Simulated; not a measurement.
# How the atoms sit in Ba₃P₂S₈

Ba₃P₂S₈, trigonal, space group P3̄m1 (No. 164); a = 6.555 Å and c = 8.596 Å. This is the relaxed structure, by PBEsol.

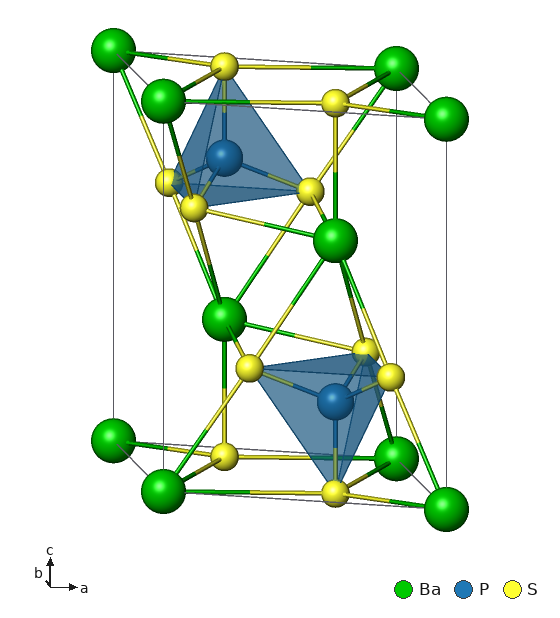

The P atoms sit inside the shaded polyhedra. Thin lines mark the conventional cell. Atoms beyond the cell are drawn where they complete the neighbours of those inside.

Of the 3 Ba atoms in the cell, 2 have ten S neighbours, one at 3.03 Å and nine at 3.32–3.34 Å. The other 1 has twelve S neighbours, six at 3.26 Å and six at 3.79 Å, at the corners of a distorted icosahedron. Each P has four S neighbours, 2.02–2.05 Å away, at the corners of a tetrahedron. No two PS₄ tetrahedra have an atom in common. Each S is bound to four Ba and one P. Taken together, the bonds run through the whole crystal in three dimensions.

With 1 formula unit in a cell of 319.9 Å³ the density is 3.79 g/cm³. The structure is taken as given: this run doesn't tell whether it is the form that the compound takes at room conditions.

Measured cost: 4 s on 1 × NVIDIA GB200 with 12 threads of Arm Neoverse V2, shared host (cell relaxation, PBEsol, Ba3P2S8, 13 atoms, k-mesh 5×5×3, cutoff 420 eV).
